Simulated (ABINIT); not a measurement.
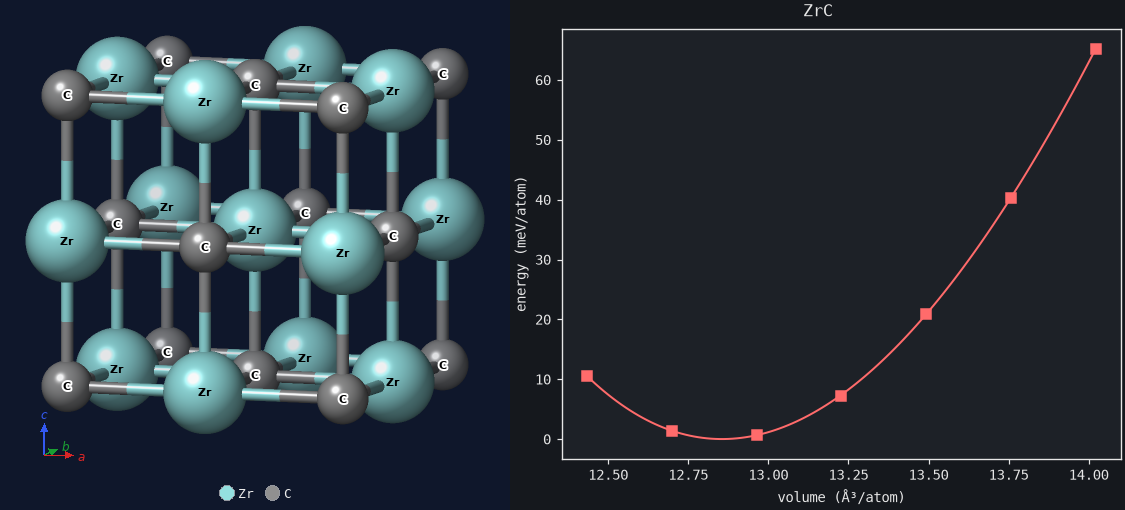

Plotted: energy against volume for ZrC, space group Fm-3m (No. 225). The conventional cell is drawn beside the plot.

Cell as given: a = 3.345 Å, b = 3.345 Å, c = 3.345 Å, α = 60.00°, β = 60.00°, γ = 60.00°; 2 atoms.

Method: plane-wave DFT, no spin polarisation; energies at scaled volumes of the given cell, shape and fractions fixed, counted from the fit's minimum, third-order Birch-Murnaghan fit (ABINIT 10.8.3). Level: PBE with D4.

```json
{"setting": "k mesh", "value": "10×10×10"}
{"setting": "occupations", "value": "Fermi–Dirac"}
{"setting": "smearing width", "value": "0.05 eV"}
{"setting": "potentials", "value": "JTH PAW PBE v2.0"}
{"setting": "wave cutoff", "value": "544.2 eV"}
{"setting": "program settings", "value": "ecut fine grid 1088.46 eV"}
```

What equilibrium volume and bulk modulus follow from the curve?

Answer. A third-order Birch–Murnaghan fit gives V0 = 12.86 Å³/atom, B0 = 230 GPa and B′ = 4.4.

Caveats: pressures at fixed basis lie under the slope of the energies.

The computed values:

| volume (Å³/atom) | energy (meV/atom) |
| --- | --- |
| 12.43 | 10.49 |
| 12.70 | 1.43 |
| 12.96 | 0.68 |
| 13.23 | 7.28 |
| 13.49 | 20.95 |
| 13.76 | 40.34 |
| 14.02 | 65.19 |

The PBE+D4 equation of state behind this (2 atoms in its input) took 1.9 min of wall time on one thread of Arm Neoverse V1. The host was shared, so the time is rough.
